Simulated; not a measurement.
# Structure of TiI₄

TiI₄ (space group C2/c, No. 15), a = 12.772 Å, b = 7.862 Å, c = 6.703 Å and β = 90.5°. The picture shows the structure after relaxing cell and atoms with LDA.

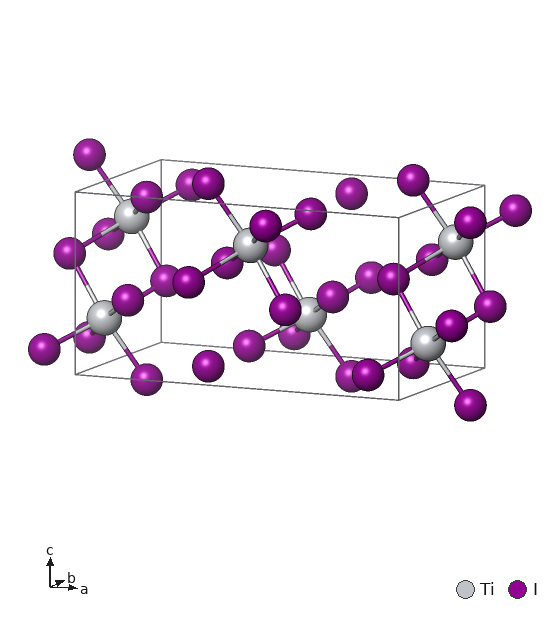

The frame is the conventional cell. Atoms beyond the cell are drawn where they complete the neighbours of those inside.

Each Ti has six I neighbours, four at 2.56–2.71 Å and two at 2.87 Å, at the corners of a distorted octahedron. The TiI₆ octahedra share edges with one another. The bonds drawn link the atoms into chains.

With 4 formula units in a cell of 673.1 Å³ the density is 5.48 g/cm³.

Cost of the run (cell relaxation, LDA, TiI4, 10 atoms, k-mesh 4×4×4, cutoff 420 eV): 2.5 min of wall time on 4 threads of Arm Neoverse V1, shared host.
